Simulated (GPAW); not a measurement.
## PbS (Galena): optical spectrum from first principles

Wanted: where PbS (Galena) starts to absorb, how strongly, and its refractive index. The cell comes from an older database entry, whose edges can differ from later determinations, mostly by under a per cent.

Program: GPAW 26.7.0. Level of theory: DFT, PBE, plane-wave PAW (GPAW data sets), scalar-relativistic, RPA, optical limit. Results are calculated unless marked as measured.

The database entry behind the starting cell differs from later determinations by our own check (about 0.1 % short), so it need not match the best structure at ambient conditions.

**1. Starting point**

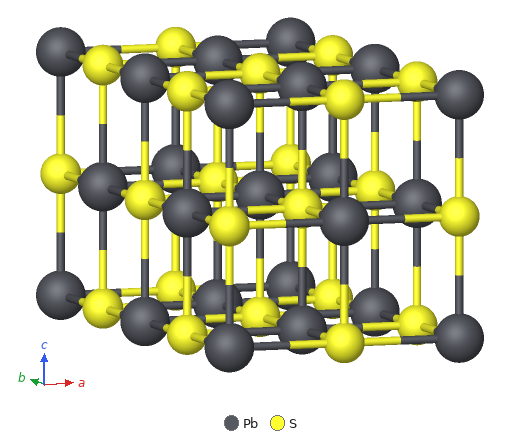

The cell as given, slightly off an axis (lead dark grey, sulfur yellow). 1×2×1 cells are drawn. This picture shows the conventional cell, with its axes. Some periodic images of atoms are drawn too.

**2. Ground state**

The self-consistent density comes first; it also tells whether there is a gap, which decides the occupations and the need for a Drude term.

This step: DFT, PBE, plane-wave PAW (GPAW data sets), scalar-relativistic, ground state (GPAW 26.7.0).

File gs.py:

```python
from ase import Atoms
from ase.dft.bandgap import bandgap
from gpaw import GPAW, PW, FermiDirac

atoms = Atoms(['Pb', 'S'],
              cell=[[0.000000000000, 2.965750000000, 2.965750000000],
                    [2.965750000000, 0.000000000000, 2.965750000000],
                    [2.965750000000, 2.965750000000, 0.000000000000]],
              scaled_positions=[[0.000000000000, 0.000000000000, 0.000000000000],
                                [0.500000000000, 0.500000000000, 0.500000000000]],
              pbc=[True, True, True])
atoms.calc = GPAW(mode=PW(500), xc='PBE', kpts={'size': (7, 7, 7), 'gamma': True},
                  occupations=FermiDirac(0.05), maxiter=150, txt='gs.txt')
print('energy (eV)', atoms.get_potential_energy())
print('Fermi level (eV)', atoms.calc.get_fermi_level())
print('valence electrons', atoms.calc.get_number_of_electrons())
print('gap (eV)', bandgap(atoms.calc, output=None)[0])
print('direct gap (eV)', bandgap(atoms.calc, direct=True, output=None)[0])
atoms.calc.write('gs.gpw')
```

On the command line:

```
$ OMP_NUM_THREADS=1 python gs.py
```

Numbers of over 12 decimals in the logs are rounded to 6 here.

What it wrote:

```text
__  _  _
 | _ |_)|_||  |
 |__||  | ||/\| - 26.7.0

Versions:
  Python: 3.12.14
  ASE:    3.29.0
  Numpy:  2.5.5
  Scipy:  1.18.1
  Libxc:  7.0.0

Input parameters:
  mode=PW(ecut=500.0),
  kpts=MonkhorstPack(size=(7, 7, 7), gamma=True),
  maxiter=150,
  occupations=Occupations(name='fermi-dirac', width=0.05, fixmagmom=False),
  xc=XC(name='PBE')

Diagonalizing LCAO Hamiltonian
Converting LCAO to pw mode

                S

       Pb

Atoms  # Å, Bohr magnetons
|   | symbol |        x |        y |        z |    initial magnetic moments |
| 0 |     Pb | 0.000000 | 0.000000 | 0.000000 | ( 0.0000,  0.0000,  0.0000) |
| 1 |      S | 2.965750 | 2.965750 | 2.965750 | ( 0.0000,  0.0000,  0.0000) |

Unit cell  # Å
| periodic |        x |        y |        z |  lengths |    angles |
|      yes | 0.000000 | 2.965750 | 2.965750 | 4.194204 | 60.000000 |
|      yes | 2.965750 | 0.000000 | 2.965750 | 4.194204 | 60.000000 |
|      yes | 2.965750 | 2.965750 | 0.000000 | 4.194204 | 60.000000 |

Number of symmetries: 48
Symmetry operations  # r_c * U_cc + t_c -> r_c
|    | kind |            matrix            |
|  0 |  σ   |  1, 0, 0,  1, 0,-1,  1,-1, 0 |
|  1 |  C2  |  1, 0, 0,  1,-1, 0,  1, 0,-1 |
|  2 |  E   |  1, 0, 0,  0, 1, 0,  0, 0, 1 |
|  3 |  σ   |  1, 0, 0,  0, 0, 1,  0, 1, 0 |
|  4 |  C4  |  1, 0,-1,  1, 0, 0,  1,-1, 0 |
|  5 |  S6  |  1, 0,-1,  1,-1, 0,  1, 0, 0 |
|  6 |  σ   |  1, 0,-1,  0, 1,-1,  0, 0,-1 |
|  7 |  C3  |  1, 0,-1,  0, 0,-1,  0, 1,-1 |
|  8 |  S6  |  1,-1, 0,  1, 0, 0,  1, 0,-1 |
|  9 |  C4  |  1,-1, 0,  1, 0,-1,  1, 0, 0 |
| 10 |  C3  |  1,-1, 0,  0,-1, 1,  0,-1, 0 |
| 11 |  σ   |  1,-1, 0,  0,-1, 0,  0,-1, 1 |
| 12 |  σ   |  0, 1, 0,  1, 0, 0,  0, 0, 1 |
| 13 |  C4  |  0, 1, 0,  0, 1,-1, -1, 1, 0 |
| 14 |  C3  |  0, 1, 0,  0, 0, 1,  1, 0, 0 |
| 15 |  S6  |  0, 1, 0, -1, 1, 0,  0, 1,-1 |
| 16 |  C2  |  0, 1,-1,  1, 0,-1,  0, 0,-1 |
| 17 |  σ   |  0, 1,-1,  0, 1, 0, -1, 1, 0 |
| 18 |  S4  |  0, 1,-1,  0, 0,-1,  1, 0,-1 |
| 19 |  C4  |  0, 1,-1, -1, 1, 0,  0, 1, 0 |
| 20 |  C3  |  0, 0, 1,  1, 0, 0,  0, 1, 0 |
| 21 |  σ   |  0, 0, 1,  0, 1, 0,  1, 0, 0 |
| 22 |  S6  |  0, 0, 1,  0,-1, 1, -1, 0, 1 |
| 23 |  C4  |  0, 0, 1, -1, 0, 1,  0,-1, 1 |
| 24 |  S4  |  0, 0,-1,  1, 0,-1,  0, 1,-1 |
| 25 |  C3  |  0, 0,-1,  0, 1,-1,  1, 0,-1 |
| 26 |  C2  |  0, 0,-1,  0,-1, 0, -1, 0, 0 |
| 27 |  S6  |  0, 0,-1, -1, 0, 0,  0,-1, 0 |
| 28 |  S4  |  0,-1, 1,  1,-1, 0,  0,-1, 0 |
| 29 |  C4  |  0,-1, 1,  0, 0, 1, -1, 0, 1 |
| 30 |  C2  |  0,-1, 1,  0,-1, 0,  1,-1, 0 |
| 31 |  σ   |  0,-1, 1, -1, 0, 1,  0, 0, 1 |
| 32 |  C3  |  0,-1, 0,  1,-1, 0,  0,-1, 1 |
| 33 |  S6  |  0,-1, 0,  0, 0,-1, -1, 0, 0 |
| 34 |  S4  |  0,-1, 0,  0,-1, 1,  1,-1, 0 |
| 35 |  C2  |  0,-1, 0, -1, 0, 0,  0, 0,-1 |
| 36 |  C2  | -1, 1, 0,  0, 1, 0,  0, 1,-1 |
| 37 |  S6  | -1, 1, 0,  0, 1,-1,  0, 1, 0 |
| 38 |  S4  | -1, 1, 0, -1, 0, 1, -1, 0, 0 |
| 39 |  C3  | -1, 1, 0, -1, 0, 0, -1, 0, 1 |
| 40 |  S6  | -1, 0, 1,  0, 0, 1,  0,-1, 1 |
| 41 |  C2  | -1, 0, 1,  0,-1, 1,  0, 0, 1 |
| 42 |  C3  | -1, 0, 1, -1, 1, 0, -1, 0, 0 |
| 43 |  S4  | -1, 0, 1, -1, 0, 0, -1, 1, 0 |
| 44 |  C2  | -1, 0, 0,  0, 0,-1,  0,-1, 0 |
| 45 |  i   | -1, 0, 0,  0,-1, 0,  0, 0,-1 |
| 46 |  σ   | -1, 0, 0, -1, 1, 0, -1, 0, 1 |
| 47 |  C2  | -1, 0, 0, -1, 0, 1, -1, 1, 0 |

BZ-sampling:
  Number of BZ points: 343
  Number of IBZ points: 20

  Monkhorst-Pack size: [7, 7, 7]
  Monkhorst-Pack shift: [0, 0, 0]

K-points  # in reciprocal-cell coordinates
|     |                                coordinates |     weight |
|   0 | (  0.00000000,   0.00000000,   0.00000000) | 0.00291545 |
|   1 | (  0.14285714,   0.14285714,   0.00000000) | 0.01749271 |
|   2 | (  0.14285714,   0.14285714,   0.14285714) | 0.02332362 |
|   3 | (  0.28571429,   0.14285714,   0.14285714) | 0.03498542 |
|   4 | (  0.28571429,   0.28571429,   0.00000000) | 0.01749271 |
|   5 | (  0.28571429,   0.28571429,   0.14285714) | 0.06997085 |
|   6 | (  0.28571429,   0.28571429,   0.28571429) | 0.02332362 |
|   7 | (  0.42857143,  -0.28571429,  -0.28571429) | 0.03498542 |
|   8 | (  0.42857143,   0.28571429,  -0.42857143) | 0.13994169 |
|   9 | (  0.42857143,   0.28571429,  -0.28571429) | 0.06997085 |
| ... |                                            |            |
|  19 | (  0.42857143,   0.42857143,   0.42857143) | 0.02332362 |

Plane wave coefficients: 1363
Cutoff: 500.0 eV

Spin-components: 1 (collinear spins)
Bands:           13
Projectors:      11
Spin-degeneracy: 2
Datatype:        complex128

Parallelization:
  kpt:    1
  domain: 1
  band:   1

Density:
  Valence electrons: 20.0
  Components: 1
  Grid points: [24 24 24]
  Charge: 0.0  # |e|

Potential:
  Grid points: [24 24 24]

species:
  Pb:
    name:    Lead
    id:
    Z:       82.0
    valence: 14
    core:    68
    charge:  0.0  # [|e|]
    compensation charges:
      type: gauss
      rc: 0.38  # [Å]
      lmax: 2
    cutoffs:
      filter: 2.36  # [Å]
      core: 2.43  # [Å]
    projectors
    | kind |    occ | energy [eV] | rcut [Å] |
    |   6s |  2.000 |     -11.969 |    1.259 |
    |   6p |  2.000 |      -3.506 |    1.275 |
    |   5d | 10.000 |     -21.211 |    1.217 |
    |    s |        |      15.243 |    1.259 |
    |    p |        |      23.705 |    1.275 |
    |    d |        |       6.001 |    1.217 |

    Using partial waves for Pb as LCAO basis

  S:
    name:    Sulfur
    id:
    Z:       16.0
    valence: 6
    core:    10
    charge:  0.0  # [|e|]
    compensation charges:
      type: gauss
      rc: 0.24  # [Å]
      lmax: 2
    cutoffs:
      filter: 1.77  # [Å]
      core: 1.66  # [Å]
    projectors
    | kind |    occ | energy [eV] | rcut [Å] |
    |   3s |  2.000 |     -17.254 |    0.974 |
    |   3p |  4.000 |      -7.008 |    0.979 |
    |    s |        |       9.957 |    0.974 |
    |    p |        |      20.203 |    0.979 |
    |    d |        |       0.000 |    0.900 |

    Using partial waves for S as LCAO basis

Reference energy: -578132.083262  # eV

eigensolver:
  PPCG
  Converge bands: occupied
  niter=2

density mixing:
  MSR1-Mixer
  Pratt-step length: 0.05
  Maximum mixing coefficient: 0.75
  Old densities: 10
  SVD Regularization: 0.005
  Good broyden scale: 1.0
  Trust region scale: 1.0
  Backstep threshold: 4.0
  History deletion threshold: 6.0
  Fourier metric: weight=20.0, sigma=0.015

occupation numbers:
  Fermi-Dirac:
    width: 0.0500  # eV

poisson solver:
  ecut: 4000.0  # eV

xc functional:
  name: PBE with 2 nearest neighbor stencil

convergence criteria:
- Maximum [total energy] change in last 3 cyles: 0.0005 eV / valence electron
- Maximum integral of absolute [dens]ity change: 0.0001 electrons / valence electron
- Maximum integral of absolute [eigenst]ate change: 4e-08 eV^2 / valence electron
maximum number of iterations: 150

SCF iterations
|iter     |      energy | eigst |  dens |
|iter:   1||   -9.393626 | -0.01 |       |
|iter:   2||   -9.289184 | -1.64 | -1.16 |
|iter:   3||   -8.963670 | -1.32 | -1.21 |
|iter:   4||   -8.965045 | -3.31 | -1.77 |
|iter:   5||   -8.966327c| -4.15 | -2.14 |
|iter:   6||   -8.966392c| -5.20 | -3.08 |
|iter:   7||   -8.966399c| -6.45 | -3.58 |
|iter:   8||   -8.966399c| -7.39 | -4.31c|
|iter:   9||   -8.966399c| -7.61c| -4.97c|

Converged in 9 steps
SCF loop duration: 7.244 s (0.805 s/step)
Energy contributions relative to reference atoms: (reference = -578132.083262)

Energy contributions:
  Kinetic:          18.586964
  Coulomb:         -18.936586
  Zero:              0.022975
  External:          0.000000
  Xc:               -8.639750
  Entropy:          -0.000004
  Spinorbit:         0.000000
  ----------------------------
  Free energy:      -8.966401
  Extrapolated:     -8.966399

dipole moment: (-25.073549, -25.073549, -25.073549)  # |e|*Ang

Fermi level: 6.460
Eigenvalues  # (at kpt = [0.000, 0.000, 0.000])
| band index |      eig [eV] | occ [0-2] |
|          0 |       -10.582 |     2.000 |
|        ... |               |           |
|          2 |       -10.582 |     2.000 |
|          3 |       -10.573 |     2.000 |
|          4 |       -10.573 |     2.000 |
|          5 |        -7.359 |     2.000 |
|          6 |         0.258 |     2.000 |
|          7 |         4.049 |     2.000 |
|          8 |         4.049 |     2.000 |
|          9 |         4.049 |     2.000 |
|         10 |        11.415 |     0.000 |
|         11 |        11.415 |     0.000 |
|         12 |        11.415 |     0.000 |

Gap: 0.930 eV
Transition (v -> c):
  (s=0, k=19, n=9, [0.43, 0.43, 0.43]) -> (s=0, k=19, n=10, [0.43, 0.43, 0.43])
No difference between direct/indirect transitions

--- standard output ---
energy (eV) -8.966399
Fermi level (eV) 6.459980
valence electrons 20.0
gap (eV) 0.930054
direct gap (eV) 0.930054
```

It took 9.1 s on 1 thread of Arm Neoverse V1, shared host; peak memory 0.14 GiB.

This step gave:

```
energy                 : -8.966 eV
Fermi energy           : 6.460 eV
gap on the k-mesh      : 0.9301 eV
direct gap on the mesh : 0.9301 eV
electrons              : 20
```

There is a gap, 0.93 eV on this mesh (points off the mesh can give less), so no carriers' term is needed.

**3. Bands for the response**

At the fixed density, many empty bands are solved on the mesh of the response, since the spectrum sums over them.

This step: DFT, PBE, plane-wave PAW (GPAW data sets), scalar-relativistic, bands at fixed density (GPAW 26.7.0).

File nscf.py:

```python
from ase.dft.bandgap import bandgap
from gpaw import GPAW, FermiDirac

calc = GPAW('gs.gpw').fixed_density(kpts={'size': (10, 10, 10), 'gamma': True}, nbands=43, convergence={'bands': 37},
                                    occupations=FermiDirac(0.001), txt='nscf.txt')
print('gap (eV)', bandgap(calc, output=None)[0])
print('direct gap (eV)', bandgap(calc, direct=True, output=None)[0])
print('top band over the Fermi level (eV)', min(calc.get_eigenvalues(kpt=k)[36] for k in range(len(calc.get_ibz_k_points()))) - calc.get_fermi_level())
calc.write('full.gpw', mode='all')
```

On the command line:

```
$ OMP_NUM_THREADS=1 python nscf.py
```

What it wrote:

```text
Diagonalizing LCAO Hamiltonian
Converting LCAO to pw mode
convergence criteria:
- Maximum integral of absolute [eigenst]ate change: 4e-08 eV^2 / valence electron
maximum number of iterations: 150

SCF iterations
|iter     |      energy | eigst |  dens |
|iter:   1||             | +3.62 |       |
|iter:   2||             | +2.21 |       |
|iter:   3||             | +1.30 |       |
|iter:   4||             | +0.42 |       |
|iter:   5||             | -0.25 |       |
|iter:   6||             | -0.95 |       |
|iter:   7||             | -1.58 |       |
|iter:   8||             | -2.25 |       |
|iter:   9||             | -2.96 |       |
|iter:  10||             | -3.64 |       |
|iter:  11||             | -4.30 |       |
|iter:  12||             | -4.88 |       |
|iter:  13||             | -5.44 |       |
|iter:  14||             | -5.95 |       |
|iter:  15||             | -6.42 |       |
|iter:  16||             | -6.93 |       |
|iter:  17||             | -7.35 |       |
|iter:  18||             | -7.80c|       |
SCF steps: 18
  __  _  _
 | _ |_)|_||  |
 |__||  | ||/\| - 26.7.0

Versions:
  Python: 3.12.14
  ASE:    3.29.0
  Numpy:  2.5.5
  Scipy:  1.18.1
  Libxc:  7.0.0

Input parameters:
  mode=PW(ecut=500.0),
  convergence={'bands': 37},
  gpts=array([24, 24, 24]),
  kpts=MonkhorstPack(size=(10, 10, 10), gamma=True),
  maxiter=150,
  nbands=43,
  occupations=Occupations(name='fermi-dirac', width=0.001, fixmagmom=False),
  parallel={},
  xc=XC(name='PBE')

--- standard output ---
gap (eV) 0.310103
direct gap (eV) 0.310103
top band over the Fermi level (eV) 29.343484
```

Run time: 95 s. Hardware: 1 thread; peak memory 0.2 GiB.

Numbers from this step:

| Item | Value |
| --- | --- |
| gap on the k-mesh | 0.3101 eV |
| direct gap on the mesh | 0.3101 eV |

**4. Dielectric function, RPA**

Local fields let the induced charge screen the field inside the cell, which as a rule lowers ε, most along directions where the density is uneven.

This step: DFT, PBE, plane-wave PAW (GPAW data sets), scalar-relativistic, RPA, optical limit (GPAW 26.7.0).

File df.py:

```python
from gpaw.response.df import DielectricFunction

df = DielectricFunction('full.gpw', frequencies={'type': 'nonlinear', 'domega0': 0.03, 'omega2': 8},
                        ecut=60,
                        eta=0.1,
                        nbands=37,
                        txt='df.txt')
for direction in ['x']:
    df.get_dielectric_function(xc='RPA', direction=direction, filename=f'df_{direction}.csv')
```

On the command line:

```
$ OMP_NUM_THREADS=1 python df.py
```

What it wrote:

```text
Using integrator: PointIntegrator
NonLinearFrequencyDescriptor(from 0.000 to 49.845 eV, 465 points)
Nonperiodic BCs:  [False False False]
Using integrator: PointIntegrator
NonLinearFrequencyDescriptor(from 0.000 to 49.845 eV, 465 points)
Nonperiodic BCs:  [False False False]

Calculating chi0 body with:
    Ground state adapter containing:
    Number of spins: 1
    Number of kpoints: 1000
    Number of irreducible kpoints: 47
    Number of completely occupied states: 10
    Number of partially occupied states: 10

    Linear response parametrization:
    q_c: [0.0, 0.0, 0.0]
    Number of frequency points: 465
    Planewave cutoff: 60.0
    Number of bands: 37
    Number of planewaves: 59
    Broadening (eta): 0.1

Integrating chi0 body.

Symmetries of q_c:
    Direct symmetries (Uq -> q): 48
    Indirect symmetries (TUq -> q): 0
In total 48 allowed symmetries.

47 groups of equivalent kpoints. 95.3% reduction.

Integral kind: spectral function

Calculating chi0 optical extensions with:
    Ground state adapter containing:
    Number of spins: 1
    Number of kpoints: 1000
    Number of irreducible kpoints: 47
    Number of completely occupied states: 10
    Number of partially occupied states: 10

    Linear response parametrization:
    Number of frequency points: 465
    Planewave cutoff: 60.0
    Number of bands: 37
    Number of planewaves: 59
    Broadening (eta): 0.1
Integrating chi0 head and wings.

Symmetries of q_c:
    Direct symmetries (Uq -> q): 48
    Indirect symmetries (TUq -> q): 0
In total 48 allowed symmetries.

47 groups of equivalent kpoints. 95.3% reduction.

Integral kind: spectral function wings
```

Wall time 12 s (1 thread); peak memory 0.3 GiB.

Numbers from this step:

* electronic dielectric constant ε∞, mean over x, y and z (by symmetry where fewer were run): 20.95

(Continued in part 2 of 2.)

[Machine, clock and banner lines and Python warnings are left out of the logs.]

[Logs are printed without paths, hosts, clocks, repeated set-up lines and the standing remarks that a program may print on its own settings, such as how far it seeks lower states.]

[Hosts, paths, dates, database ids (printed as entryN), source tags and the programs' standing remarks are cut or masked in the printed files.]
